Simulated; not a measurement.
Run report: MoS2, single-point calculation

System: MoS2 (P6₃/mmc, 6 atoms in the cell).
Method: DFT, PBE, plane waves, PAW, no spin polarisation.

The structure derives from a Materials Project entry.

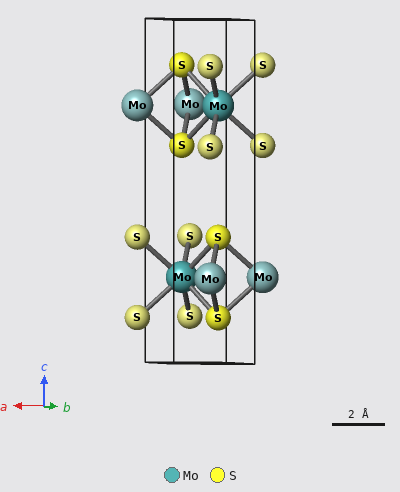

**Figure 1.** The structure (ball-and-stick view of the cell of the calculation, seen at an oblique angle; neighbours outside the cell are drawn fainter). Near neighbours in the crystal (not all of them lie inside the picture): Mo has 6 S at 2.42 Å; S has 3 Mo at 2.42 Å.

Key numbers:

- outcome: converged
- space group (tolerance 0.01 Å): P6₃/mmc (194)
- electrons treated: 52
- free energy: −13525.6246 eV
- Fermi energy: 9.766 eV
- gap on the k-point mesh: 1.21 eV
- pressure: −0.53 GPa
- largest force (length of the vector): 0.088 eV/Å
- hardware: 4 threads of Intel Xeon (Granite Rapids), 192 GiB of memory available, shared host
- wall time: 0.56 s (CPU time 1.7 s)
- peak memory: 0.47 GiB

Remarks:

These settings are looser than, or depart from, a standard set-up, so the numbers are not reference values for this system. The k-point mesh is coarse (a preliminary or cheap run), so energies and forces are approximate.

Input file:
```yaml
crystal:
  lattice:
    - [3.19223791, 0.0, 0.0]
    - [-1.59611896, 2.76455913, 0.0]
    - [0.0, 0.0, 13.378294]
  atoms:
    - { symbol: Mo, position: [0.66666667, 0.33333333, 0.25] }
    - { symbol: Mo, position: [0.33333333, 0.66666667, 0.75] }
    - { symbol: S, position: [0.66666667, 0.33333333, 0.633082] }
    - { symbol: S, position: [0.33333333, 0.66666667, 0.366918] }
    - { symbol: S, position: [0.66666667, 0.33333333, 0.866918] }
    - { symbol: S, position: [0.33333333, 0.66666667, 0.133082] }
basis:
  ecutwfc: 420
kpoints:
  mp_grid: { grid: [6, 6, 2] }
hamiltonian:
  xc: pbe
scf:
  occupations: { method: gaussian, width: 0.1 }
output:
  forces: true
  stress: true
  eigenvalues: true
```

Command:
```bash
dft run input.yaml --threads 4 --pin off --max-ram 8192MiB --backend cpu --events-out ev --progress --plain --runs-dir out
```

Log:
```
Engine: dft, x86_64-unknown-linux-gnu
Pseudopotentials: kind: paw
Pseudopotential: Mo, paw, valence charge 14, recommended cutoff 420 eV (normal), Mo.paw
Pseudopotential: S, paw, valence charge 6, recommended cutoff 420 eV (normal), S.paw
Functional definition: PBE
  parameter kappa = 0.804
  parameter beta = 0.06672455060314922
  exchange = pbe_x(kappa = kappa, mu = beta*pi^2/3)
  correlation = pbe_c(beta = beta)
Crystal: 6 atoms, lattice volume = 118.065 Å³
Basis set: ecut = 420 eV, 2325 PW (Γ), exchange–correlation on 48×48×180 points (8 copies of the dense FFT grid, shifted against one another)
Bands: 32, of which v1, the nominal top of the filled ones, is band 26 counted from 1 (25 counted from 0)
Symmetry: 24 space group operations
Space group: P63/mmc (ITA 194), of the structure as read, at distance tolerance 4.9e-5 Å
k-points: 14 of 72
Non-local potential: Mo, projectors of the file, l = 0: 3, l = 1: 2, l = 2: 2, l = 3: 1
Non-local potential: S, projectors of the file, l = 0: 2, l = 1: 2, l = 2: 2
PAW form: soft (Blöchl's): semilocal exchange-correlation on the pseudo side does not see the compensation charge
PAW one-centre angular grid: Mo, 590 points (default); XC on 64 Gauss nodes
PAW one-centre angular grid: S, 110 points (default); XC on 64 Gauss nodes
Initial density: superposition of atomic densities (neutral atoms: chi_scale 0, normalization atom), corrected by the library's trained network
Initial wavefunctions: pseudopotential atomic-orbital guess
Functional: x = pbe(κ = 0.804, μ = 0.2195149727645171), c = pbe(β = 0.06672455060314922)
SCF iter   1: F=—  HF=-13525.611079 eV  |F-HF|=—  |Δ(HF+E_count)|=         —  Δρ=5.20e-3  dr2=1.25e-2  ethr=1.77e-3  ⟨swp⟩=6.6  Hψ=1987  notcnv=0
preconditioner: auto → Resta (q_TF=auto, 2.380 Å⁻¹)  ε∞=8.2  [insulator: Δε(μ)=1.192 eV  Ē_g=7.628 eV  σ=0.100 eV  W_gap=1.00  n_scr=28 (ndim 8)  ℏωp=20.5 eV  f_vac=0.086  D(μ)=0.00/eV (n_scr^D=0)  ε∞_Penn≈8.2]
SCF iter   2: F=—  HF=-13525.619162 eV  |F-HF|=—  |Δ(HF+E_count)|=   8.08e-3  Δρ=2.95e-3  dr2=2.86e-3  ethr=2.40e-5  ⟨swp⟩=2.0  Hψ=842  notcnv=0
SCF iter   3: F=—  HF=-13525.623769 eV  |F-HF|=—  |Δ(HF+E_count)|=   4.61e-3  Δρ=1.14e-3  dr2=1.25e-3  ethr=5.50e-6  ⟨swp⟩=2.0  Hψ=622  notcnv=0
SCF iter   4: F=—  HF=-13525.624498 eV  |F-HF|=—  |Δ(HF+E_count)|=   7.29e-4  Δρ=1.28e-4  dr2=3.18e-5  ethr=2.40e-6  ⟨swp⟩=2.0  Hψ=618  notcnv=0
SCF iter   5: F=—  HF=-13525.624579 eV  |F-HF|=—  |Δ(HF+E_count)|=   8.12e-5  Δρ=4.55e-5  dr2=7.53e-6  ethr=6.11e-8  ⟨swp⟩=2.0  Hψ=674  notcnv=0
SCF iter   6: F=—  HF=-13525.624580 eV  |F-HF|=—  |Δ(HF+E_count)|=   9.59e-7  Δρ=1.55e-5  dr2=7.01e-7  ethr=1.45e-8  ⟨swp⟩=2.0  Hψ=593  notcnv=0
SCF iter   7: F=-13525.624580 eV  HF=-13525.624580 eV  |F-HF|=1.29e-8  |Δ(HF+E_count)|=   3.83e-7  Δρ=2.77e-6  dr2=7.67e-9  ethr=1.92e-10  ⟨swp⟩=9.0  Hψ=2081  notcnv=0
SCF 1 converged in 7 iterations: F = -13525.624580 eV  dr2 = 7.67e-9
  greatest PAW one-centre occupation: 0.998 electrons in one spin orbital (limit 2), on the Mo atom at site 1 (counted from 0), in its partial waves of l = 0
```

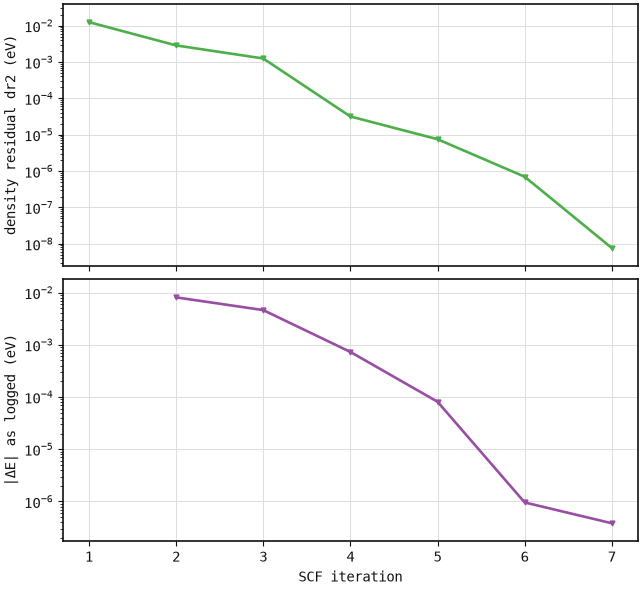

**Figure 2.** Convergence of the self-consistent field: density residual dr2 and size of the energy change against the SCF iteration. The residual falls at every step.

```
SCF converged after 7 iterations
Free energy (F): -13525.624580 eV
Harris-Foulkes:  -13525.624580 eV  (|F-HF|=1.29e-8)
Internal energy: -13525.624580 eV  (E = F + TS)
E sigma→0 (E₀):  -13525.624580 eV
Fermi energy:    9.766104 eV
--- Per-component energies (eV) ---
  E_band       = -388.317675
  E_kinetic    = 1309.083873
  E_local      = -4679.272421  (includes V_loc(G=0)·N_el)
  E_nonlocal   = 398.120975
  E_hartree    = 1849.346674
  E_xc         = -755.890962
  E_vxc        = -808.467652  (∫ρ·V_xc dr)
  E_paw        = -8802.891343  (= ΣΔE_a)
  E_vpaw       = -306.476681  (= ΣTr[D̂ρ^β])
  E_aug_tail   = 0.000086  (compensation charges beyond the density's cutoff)
  E_ewald      = -2844.121462
  E_smearing   = -0.000000  (= −TS)
  E_closure    = -0.000000  (closes the sum)
  Σ components = -13525.624580   (vs F -13525.624580, Δ=0.00e0)
--- Forces (eV/Å), atoms counted from 1 ---
  atom   1  Mo     0.00000000    -0.00000000     0.00000000
  atom   2  Mo    -0.00000000     0.00000000    -0.00000000
  atom   3  S      0.00000000     0.00000000     0.08824838
  atom   4  S      0.00000000    -0.00000000    -0.08824838
  atom   5  S      0.00000000     0.00000000    -0.08824838
  atom   6  S      0.00000000    -0.00000000     0.08824838
  max |Σ_I F_I| component: 2.08e-17 eV/Å
--- Stress (GPa, compression-positive) ---
       -0.671051       0.000000       0.000000
       -0.000000      -0.671051      -0.000000
        0.000000      -0.000000      -0.252518
  P = ⅓ Tr σ = -0.5315 GPa (-5.315 kbar)
--- Band table (eV; the first three rows and the last of 14) ---
  k-point 0: bands = ["-52.1375", "-52.1375", "-26.2688", "-26.2688", "-26.0686", "-26.0686", "-26.0686", "-26.0686", "-5.3527", "-5.2620", "-4.0931", "-3.9373", "2.9215", "3.4164", "6.1417", "6.1417", "6.1454", "6.1454", "6.3814", "7.2309", "7.2309", "7.2438", "7.2438", "7.6979", "8.4311", "9.1706", "11.4692", "11.4692", "11.4785", "11.4785", "11.6909", "11.6909"]
  k-point 1: bands = ["-52.1375", "-52.1375", "-26.2688", "-26.2688", "-26.0686", "-26.0686", "-26.0686", "-26.0686", "-5.3097", "-5.3097", "-4.0132", "-4.0132", "3.1470", "3.1470", "6.1436", "6.1436", "6.1436", "6.1436", "6.9369", "6.9369", "7.2374", "7.2374", "7.2374", "7.2374", "8.9261", "8.9261", "11.4730", "11.4730", "11.4730", "11.4730", "11.7185", "11.7185"]
  k-point 2: bands = ["-52.1285", "-52.1285", "-26.2508", "-26.2508", "-26.1602", "-26.1602", "-26.0895", "-26.0895", "-4.9636", "-4.8761", "-3.9234", "-3.7869", "3.3382", "3.8124", "5.3845", "5.4099", "5.5974", "6.0494", "6.5373", "6.5477", "6.6881", "6.7059", "7.4282", "8.0071", "8.3145", "8.6150", "10.8721", "11.2227", "11.3023", "11.3027", "11.3755", "11.4269"]
  k-point 13: bands = ["-52.0971", "-52.0971", "-26.3389", "-26.3389", "-26.2976", "-26.2976", "-26.1876", "-26.1876", "-3.2111", "-3.2111", "-3.1229", "-3.1229", "3.3906", "3.3906", "4.1885", "4.1885", "4.7117", "4.7117", "5.1688", "5.1688", "5.9187", "5.9187", "6.5994", "6.5994", "8.7214", "8.7214", "10.3787", "10.3787", "11.7735", "11.7735", "12.2280", "12.2280"]
```
